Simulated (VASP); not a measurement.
# Electron bands of Cs₂AgBiBr₆

Cs₂AgBiBr₆ (space group Fm3̄m, No. 225), with a = 11.488 Å. The plot shows bands taken from a PBE calculation with spin–orbit coupling by VASP (3 × 3 × 3 k-points). Dots are the computed points. Zero is the top of the valence band.

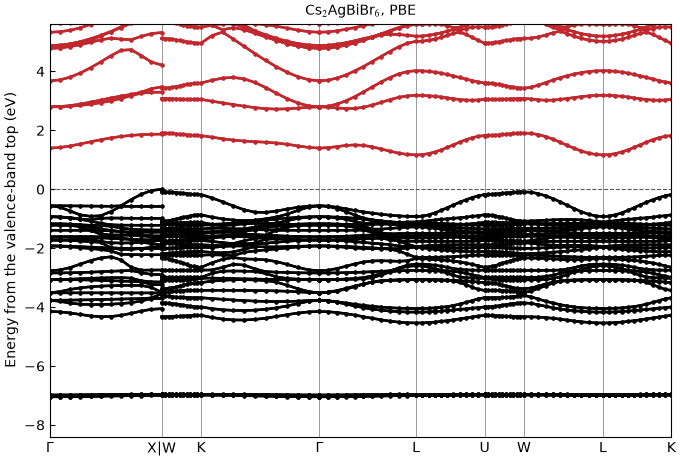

## Questions

1. Where on the path is the highest filled state?
2. Where does the lowest empty state lie?
3. Is the gap on this path direct, and how large is it?

## Answers

1. At X.
2. At L.
3. Indirect, 1.17 eV; the smallest vertical gap is 1.87 eV.

Gaps from PBE tend to fall short of measured ones, often by a third or more.

Run time: 11 min on 8 MPI ranks of Intel Xeon 6975P-C (Granite Rapids), shared host (VASP, SCF and bands, PBE, spin-orbit, Cs2AgBiBr6, 10 atoms, k-mesh 3×3×3, cutoff 400 eV).
